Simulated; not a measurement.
# CSTe: a spread of methods and bases

How do the results and run time of CSTe respond when the settings are drawn wide?

Computed with an electronic-structure code, Gaussian basis. Level: the settings change from run to run.

1 further run of the same task is left out (for a known fault of the program).

## 1. The molecule

An earlier PBE0-D4 in a triple-zeta def2 set relaxation fixed the geometry. Te takes a core potential in def2 sets; no spin-orbit term is included.

SMILES `S=C=[Te]`, 3 atoms, charge 0, spin multiplicity 1.

Atoms are counted from 1 here; the program's logs count them from 0.

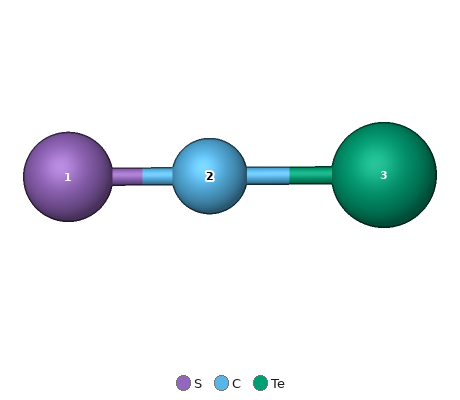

The structure; sulfur purple, carbon blue, tellurium teal; atoms are numbered from 1 in the order of the file.

## 2. PBEsol/def2-TZVPP

Options: finite nuclei, D4 dispersion.

Contents of in.yaml:

```yaml
crystal:
  periodic: [false, false, false]
  atoms:
    - {symbol: S, position_ang: [1.297387, 0.678144, 0.787019]}
    - {symbol: C, position_ang: [0.093340, 0.048766, 0.056620]}
    - {symbol: Te, position_ang: [-1.390727, -0.726911, -0.843639]}
basis:
  gaussian: {orbitals: def2-TZVPP, nuclear_model: gaussian}
hamiltonian: {xc: {name: PBEsol}, dispersion: d4}
```

The run is started by

```
$ dft run in.yaml --threads 4 --pin off --events-out ev --progress --plain --max-ram 10444MiB
```

The program printed:

```text
Functional definition: PBEsol
  name "PBEsol"
  cite "Perdew et al., Phys. Rev. Lett. 100, 136406 (2008) doi:10.1103/PhysRevLett.100.136406"
  cite "Perdew, Burke & Ernzerhof, Phys. Rev. Lett. 77, 3865 (1996) doi:10.1103/PhysRevLett.77.3865"
  parent pbesol
  exchange = pbesol_x
  correlation = pbesol_c
850 factors; their error is unknown
mean field evaluation 1: about -19120.3611 eV, gradient 6.9e1 eV
mean field evaluation 2: about -19065.7100 eV, gradient 1.4e2 eV
mean field evaluation 4: about -19116.6714 eV, gradient 6.3e1 eV
mean field evaluation 8: about -19131.3988 eV, gradient 3.2e-1 eV
mean field evaluation 16: about -19131.2738 eV, gradient 4.7e-4 eV
mean field -19131.27376088 eV, -703.0613430691 hartree, gradient 3.0e-5 eV, S^2 0.000000; 0 other end points of the search recorded, 0 dependent functions left out
reference -19131.27378941 eV, -703.0613441177 hartree; 23, 23 occupied and 100, 100 virtual orbitals, 850 factors
Total energy: -19131.30343658 eV, -703.0624336311 hartree
```

Run time: 0.45 s. Hardware: 4 threads of Arm Neoverse V2, shared host.

## 3. PBE/def2-SVP

This run has unrestricted orbitals, density fitting with def2-universal-jkfit, D4 dispersion.

Changes to in.yaml since step 2:

```diff
@@ -7,3 +7,5 @@
 basis:
-  gaussian: {orbitals: def2-TZVPP, nuclear_model: gaussian}
-hamiltonian: {xc: {name: PBEsol}, dispersion: d4}
+  gaussian: {orbitals: def2-SVP, fitting: {mean_field: def2-universal-jkfit}}
+magnetization: {spin_polarized: true, initial_magnetization: 0}
+hamiltonian: {xc: {name: PBE}, dispersion: d4}
+output: {forces: true}
```

The command is unchanged.

The program printed:

```text
Functional definition: PBE
  name "PBE"
  cite "Perdew, Burke & Ernzerhof, Phys. Rev. Lett. 77, 3865 (1996) doi:10.1103/PhysRevLett.77.3865"
  parent pbe
  parameter kappa = 0.804
  parameter beta = 0.06672455060314922
  exchange = pbe_x(kappa = kappa, mu = beta*pi^2/3)
  correlation = pbe_c(beta = beta)
421 factors; integrals over basis functions are off by at most 8.9e-2 eV
mean field evaluation 1: about -19148.2159 eV, gradient 3.6e1 eV
mean field evaluation 2: about -19111.2729 eV, gradient 7.6e1 eV
mean field evaluation 4: about -19147.8713 eV, gradient 3.0e1 eV
mean field evaluation 8: about -19154.7224 eV, gradient 7.0e-2 eV
mean field -19154.72327991 eV, -703.9230969988 hartree, gradient 2.0e-5 eV, S^2 0.000000; 0 other end points of the search recorded, 0 dependent functions left out
the calculation of the forces begins
reference -19154.72330118 eV, -703.9230977806 hartree; 23, 23 occupied and 35, 35 virtual orbitals, 421 factors
Total energy: -19154.81703408 eV, -703.9265424010 hartree
Atom 0 at     1.297387     0.678144     0.787019 Å, force     1.064251     0.556232     0.645590 eV/Å
Atom 1 at     0.093340     0.048766     0.056620 Å, force    -0.387258    -0.202330    -0.234911 eV/Å
Atom 2 at    -1.390727    -0.726911    -0.843639 Å, force    -0.676993    -0.353902    -0.410680 eV/Å
Dipole moment:    -0.064518    -0.033713    -0.039137 e Å
```

It took 0.4 s on 4 threads of Arm Neoverse V2, shared host.

Largest force 1.363 eV/Å, dipole 0.40 D, ⟨S²⟩ 0.000.

## 4. B97M-V/STO-3G

Set apart from the defaults: multiplicity 3, restricted open-shell orbitals, finite nuclei, high accuracy.

Contents of in.yaml:

```yaml
crystal:
  periodic: [false, false, false]
  atoms:
    - {symbol: S, position_ang: [1.297387, 0.678144, 0.787019]}
    - {symbol: C, position_ang: [0.093340, 0.048766, 0.056620]}
    - {symbol: Te, position_ang: [-1.390727, -0.726911, -0.843639]}
basis:
  gaussian: {orbitals: STO-3G, nuclear_model: gaussian}
magnetization: {spin_polarized: false, initial_magnetization: 2}
hamiltonian: {xc: {name: B97M-V}}
accuracy: high
output: {forces: true}
```

Launched as before.

The program printed:

```text
Functional definition: B97M-V
  name "B97M-V"
  cite "Mardirossian & Head-Gordon, J. Chem. Phys. 142, 074111 (2015) doi:10.1063/1.4907719"
  cite "Becke, J. Chem. Phys. 107, 8554 (1997) doi:10.1063/1.475007"
  cite "Vydrov & Van Voorhis, J. Chem. Phys. 133, 244103 (2010) doi:10.1063/1.3521275"
  # Of w^i u^j: cxij and so on, Table III.
  parameter cx00 = 1.000
  parameter cx01 = 1.308
  parameter cx02 = 1.901
  parameter cx10 = 0.416
  parameter cx11 = 3.070
  parameter css00 = 1.000
  parameter css02 = -1.855
  parameter css10 = -5.668
  parameter css32 = -20.497
  parameter css42 = -20.364
  parameter cos00 = 1.000
  parameter cos01 = 1.573
  parameter cos03 = -6.298
  parameter cos10 = 2.535
  parameter cos32 = -6.427
  parameter b = 6.0
  parameter c = 0.01
  gx(w, u) = cx00 + cx01*u + cx02*u^2 + (cx10 + cx11*u)*w
  gss(w, u) = css00 + css02*u^2 + css10*w + (css32*w^3 + css42*w^4)*u^2
  gos(w, u) = cos00 + cos01*u + cos03*u^3 + cos10*w + cos32*w^3*u^2
  exchange = spin_sum(e_x_unif_s*gx(b97_w, b97_u_x))
  correlation = spin_sum(e_c_pw_mod_same_spin*gss(b97_w, b97_u_same))
      + integral(e_c_pw_mod_opposite_spin*gos(b97_w_opposite, b97_u_opposite)) + vv10(b, c)
592 factors; integrals over basis functions are off by at most 4.5e-9 eV
mean field evaluation 1: about -189936.6498 eV, gradient 1.3e1 eV
mean field evaluation 2: about -189936.6202 eV, gradient 1.3e1 eV
mean field evaluation 4: about -189937.4090 eV, gradient 1.5e0 eV
mean field evaluation 8: about -189937.5925 eV, gradient 1.0e0 eV
mean field evaluation 16: about -189937.7264 eV, gradient 6.7e-5 eV
mean field evaluation 32: about -189937.7264 eV, gradient 3.5e-3 eV
mean field evaluation 64: about -189937.3949 eV, gradient 1.4e0 eV
mean field evaluation 96: about -189937.7291 eV, gradient 4.2e-2 eV
mean field evaluation 128: about -189937.7264 eV, gradient 3.6e-6 eV
mean field -189937.72642746 eV, -6980.0827017943 hartree, gradient 1.2e-8 eV, S^2 2.000000; 9 other end points of the search recorded, 0 dependent functions left out
the calculation of the forces begins
reference -189937.72643006 eV, -6980.0827018896 hartree; 38, 36 occupied and 3, 5 virtual orbitals, 592 factors
Total energy: -189937.72643006 eV, -6980.0827018896 hartree
Atom 0 at     1.297387     0.678144     0.787019 Å, force     3.121880     1.631965     1.893803 eV/Å
Atom 1 at     0.093340     0.048766     0.056620 Å, force    -2.224659    -1.163097    -1.349541 eV/Å
Atom 2 at    -1.390727    -0.726911    -0.843639 Å, force    -0.897220    -0.468869    -0.544262 eV/Å
Dipole moment:     0.099216     0.051869     0.060187 e Å
```

Run time: 3.8 min. Hardware: 4 threads of Arm Neoverse V2, shared host; peak memory 0.6 GiB.

Largest force 3.999 eV/Å, dipole 0.61 D.

## 5. r2SCAN0/x2c-TZVPPall

Options: unrestricted orbitals, atoms shaken by 0.15 Å, D3(BJ) with three-body dispersion.

Contents of in.yaml:

```yaml
crystal:
  periodic: [false, false, false]
  atoms:
    - {symbol: S, position_ang: [1.243932, 0.788792, 0.690507]}
    - {symbol: C, position_ang: [-0.012451, 0.400715, -0.127194]}
    - {symbol: Te, position_ang: [-1.307138, -0.758310, -1.107062]}
basis:
  gaussian: {orbitals: x2c-TZVPPall}
magnetization: {spin_polarized: true, initial_magnetization: 0}
hamiltonian: {xc: {name: r2SCAN0}, dispersion: d3bjatm}
output: {forces: true}
```

Launched as before.

The program printed:

```text
Functional definition: r2SCAN0
  name "r2SCAN0"
  cite "Bursch, Neugebauer, Ehlert & Grimme, J. Chem. Phys. 156, 134105 (2022) doi:10.1063/5.0086040"
  cite "Furness, Kaplan, Ning, Perdew & Sun, J. Phys. Chem. Lett. 11, 8208 (2020) doi:10.1021/acs.jpclett.0c02405"
  cite "Furness, Kaplan, Ning, Perdew & Sun, J. Phys. Chem. Lett. 11, 9248 (2020) doi:10.1021/acs.jpclett.0c03077"
  parent r2scan
  parameter a = 0.25
  parameter k0 = 0.174
  parameter k1 = 0.065
  parameter a1 = 4.9479
  exchange = (1 - a)*r2scan_x(k0 = k0, k1 = k1, a1 = a1) + a*exact_x
  correlation = r2scan_c
1054 factors; integrals over basis functions are off by at most 1.1e-3 eV
mean field evaluation 1: about -196769.1756 eV, gradient 2.4e1 eV
mean field evaluation 2: about -196758.3593 eV, gradient 5.0e1 eV
mean field evaluation 4: about -196771.7908 eV, gradient 4.5e0 eV
mean field evaluation 8: about -196771.9586 eV, gradient 3.2e-1 eV
mean field evaluation 16: about -196771.9591 eV, gradient 5.6e-5 eV
mean field -196771.95909812 eV, -7231.2361200317 hartree, gradient 1.2e-5 eV, S^2 0.000000; 2 other end points of the search recorded, 0 dependent functions left out
the calculation of the forces begins
reference -196771.95910474 eV, -7231.2361202750 hartree; 37, 37 occupied and 96, 96 virtual orbitals, 1054 factors
Total energy: -196771.98736783 eV, -7231.2371589241 hartree
Relativity: scalar
Atom 0 at     1.243932     0.788792     0.690507 Å, force    -0.767420     0.486116    -0.368729 eV/Å
Atom 1 at    -0.012451     0.400715    -0.127194 Å, force    -0.275411    -2.121440    -0.547394 eV/Å
Atom 2 at    -1.307138    -0.758310    -1.107062 Å, force     1.042831     1.635324     0.916123 eV/Å
Dipole moment:     0.085936    -0.048856     0.042299 e Å
```

It took 5.5 s on 4 threads of Arm Neoverse V2, shared host; peak memory 0.45 GiB.

Largest force 2.208 eV/Å, dipole 0.52 D, ⟨S²⟩ 0.000.

## 6. HSE06/def2-TZVPD

Set apart from the defaults: atoms shaken by 0.03 Å.

Contents of in.yaml:

```yaml
crystal:
  periodic: [false, false, false]
  atoms:
    - {symbol: S, position_ang: [1.286954, 0.658705, 0.785920]}
    - {symbol: C, position_ang: [0.054837, 0.060193, 0.070754]}
    - {symbol: Te, position_ang: [-1.384768, -0.724397, -0.865709]}
basis:
  gaussian: {orbitals: def2-TZVPD}
hamiltonian: {xc: {name: HSE06}}
output: {forces: true}
```

Same command.

The program printed:

```text
Functional definition: HSE06
  name "HSE06"
  cite "Heyd, Scuseria & Ernzerhof, J. Chem. Phys. 118, 8207 (2003) doi:10.1063/1.1564060"
  cite "Krukau, Vydrov, Izmaylov & Scuseria, J. Chem. Phys. 125, 224106 (2006) doi:10.1063/1.2404663"
  cite "Heyd & Scuseria, J. Chem. Phys. 120, 7274 (2004) doi:10.1063/1.1668634"
  cite "Ernzerhof & Perdew, J. Chem. Phys. 109, 3313 (1998) doi:10.1063/1.476928"
  cite "Perdew, Burke & Ernzerhof, Phys. Rev. Lett. 77, 3865 (1996) doi:10.1103/PhysRevLett.77.3865"
  parent pbe
  parameter a = 0.25
  parameter omega = 0.11/bohr
  # The whole range is PBE's own exchange, as in plane waves. The composition of these papers is wPBEh.
  exchange = pbe_x - a*pbe_x_sr(omega) + a*exact_x_sr(omega)
  correlation = pbe_c
966 factors; their error is unknown
60 factors; integrals over basis functions are off by at most 1.3e-4 eV
mean field evaluation 1: about -19154.0295 eV, gradient 5.2e1 eV
mean field evaluation 2: about -19127.3753 eV, gradient 1.1e2 eV
mean field evaluation 4: about -19158.5699 eV, gradient 2.3e1 eV
mean field evaluation 8: about -19160.5275 eV, gradient 3.1e-2 eV
mean field evaluation 16: about -19160.7189 eV, gradient 1.5e-4 eV
mean field -19160.71888659 eV, -704.1434314805 hartree, gradient 2.3e-5 eV, S^2 0.000000; 0 other end points of the search recorded, 0 dependent functions left out
the calculation of the forces begins
reference -19160.71893270 eV, -704.1434331751 hartree; 23, 23 occupied and 119, 119 virtual orbitals, 966 factors
Total energy: -19160.71893270 eV, -704.1434331751 hartree
Atom 0 at     1.286954     0.658705     0.785920 Å, force    -0.100644     0.039987     0.046688 eV/Å
Atom 1 at     0.054837     0.060193     0.070754 Å, force     0.465968     0.083049     0.100998 eV/Å
Atom 2 at    -1.384768    -0.724397    -0.865709 Å, force    -0.365324    -0.123036    -0.147686 eV/Å
Dipole moment:    -0.037169    -0.031823    -0.037857 e Å
```

Run time: 1.3 s. Hardware: 4 threads of Arm Neoverse V2, shared host; peak memory 0.3 GiB.

Largest force 0.484 eV/Å, dipole 0.30 D.

## 7. B97M-V/def2-mTZVP

This run has atoms shaken by 0.15 Å, a grid of angular degree 11, a point charge of 1.00 e beside it.

Contents of in.yaml:

```yaml
crystal:
  periodic: [false, false, false]
  atoms:
    - {symbol: S, position_ang: [1.512240, 0.301209, 0.921813]}
    - {symbol: C, position_ang: [0.179869, 0.136426, 0.000177]}
    - {symbol: Te, position_ang: [-1.378632, -0.685124, -0.797933]}
basis:
  gaussian: {orbitals: def2-mTZVP, final_grid: {core_spheres: 5, valence_spheres: 4, degree: 11}, point_charges: [{charge: 1.00, position_ang: [4.355, 0.344, 0.554]}]}
hamiltonian: {xc: {name: B97M-V}}
output: {forces: true}
```

The command is unchanged.

The program printed:

```text
Functional definition: B97M-V
  name "B97M-V"
  cite "Mardirossian & Head-Gordon, J. Chem. Phys. 142, 074111 (2015) doi:10.1063/1.4907719"
  cite "Becke, J. Chem. Phys. 107, 8554 (1997) doi:10.1063/1.475007"
  cite "Vydrov & Van Voorhis, J. Chem. Phys. 133, 244103 (2010) doi:10.1063/1.3521275"
  # Of w^i u^j: cxij and so on, Table III.
  parameter cx00 = 1.000
  parameter cx01 = 1.308
  parameter cx02 = 1.901
  parameter cx10 = 0.416
  parameter cx11 = 3.070
  parameter css00 = 1.000
  parameter css02 = -1.855
  parameter css10 = -5.668
  parameter css32 = -20.497
  parameter css42 = -20.364
  parameter cos00 = 1.000
  parameter cos01 = 1.573
  parameter cos03 = -6.298
  parameter cos10 = 2.535
  parameter cos32 = -6.427
  parameter b = 6.0
  parameter c = 0.01
  gx(w, u) = cx00 + cx01*u + cx02*u^2 + (cx10 + cx11*u)*w
  gss(w, u) = css00 + css02*u^2 + css10*w + (css32*w^3 + css42*w^4)*u^2
  gos(w, u) = cos00 + cos01*u + cos03*u^3 + cos10*w + cos32*w^3*u^2
  exchange = spin_sum(e_x_unif_s*gx(b97_w, b97_u_x))
  correlation = spin_sum(e_c_pw_mod_same_spin*gss(b97_w, b97_u_same))
      + integral(e_c_pw_mod_opposite_spin*gos(b97_w_opposite, b97_u_opposite)) + vv10(b, c)
770 factors; their error is unknown
mean field evaluation 1: about -19137.6366 eV, gradient 8.5e1 eV
mean field evaluation 2: about -18862.8641 eV, gradient 2.4e2 eV
mean field evaluation 4: about -19137.8846 eV, gradient 8.4e1 eV
mean field evaluation 8: about -19162.7592 eV, gradient 7.5e-1 eV
mean field evaluation 16: about -19162.6117 eV, gradient 9.8e-3 eV
mean field -19162.61170488 eV, -704.2129912696 hartree, gradient 3.5e-5 eV, S^2 0.000000; 0 other end points of the search recorded, 0 dependent functions left out
the calculation of the forces begins
reference -19162.61174859 eV, -704.2129928761 hartree; 23, 23 occupied and 54, 54 virtual orbitals, 770 factors
Total energy: -19162.61174859 eV, -704.2129928761 hartree
Atom 0 at     1.512240     0.301209     0.921813 Å, force    -1.007873     0.342408    -1.050054 eV/Å
Atom 1 at     0.179869     0.136426     0.000177 Å, force     0.693245    -1.342432     0.701168 eV/Å
Atom 2 at    -1.378632    -0.685124    -0.797933 Å, force     0.919409     0.990367     0.358447 eV/Å
Dipole moment:    -1.084725    -0.373399    -0.434665 e Å
```

Wall time 0.9 s (4 threads of Arm Neoverse V2, shared host).

Largest force 1.666 eV/Å, dipole 5.89 D.

## 8. The runs in one table

| level | charge | multiplicity | geometry | functions | energy (eV) | time |
| --- | --- | --- | --- | --- | --- | --- |
| PBEsol/def2-TZVPP | 0 | 1 | relaxed | 123 | -19131.303 | 0.45 s |
| PBE/def2-SVP | 0 | 1 | relaxed | 58 | -19154.817 | 0.4 s |
| B97M-V/STO-3G | 0 | 3 | relaxed | 41 | -189937.726 | 3.8 min |
| r2SCAN0/x2c-TZVPPall | 0 | 1 | shaken | 133 | -196771.987 | 5.5 s |
| HSE06/def2-TZVPD | 0 | 1 | shaken | 142 | -19160.719 | 1.3 s |
| B97M-V/def2-mTZVP | 0 | 1 | shaken, point charge | 77 | -19162.612 | 0.9 s |

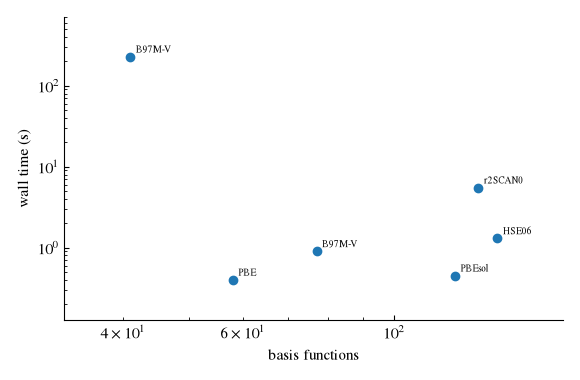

Wall time against the number of basis functions (shared host).

## 9. What came out

| quantity | value |
| --- | --- |
| runs | 6 |
| quickest | PBE/def2-SVP, 0.4 s |
| slowest | B97M-V/STO-3G, 3.8 min |
| spread of total energies, same state and geometry | 23.5 eV |

In words: B97M-V/STO-3G took 571 times as long as PBE/def2-SVP. The jobs differ in tasks and options as well as level. The totals spread over 24 eV; they can't be compared across methods or bases. At the PBE0-D4/def2-TZVP geometry and in the same state, runs without warnings or point charges leave forces up to 1.36 eV/Å (PBE/def2-SVP), against 2.2 eV/Å where the atoms were moved.
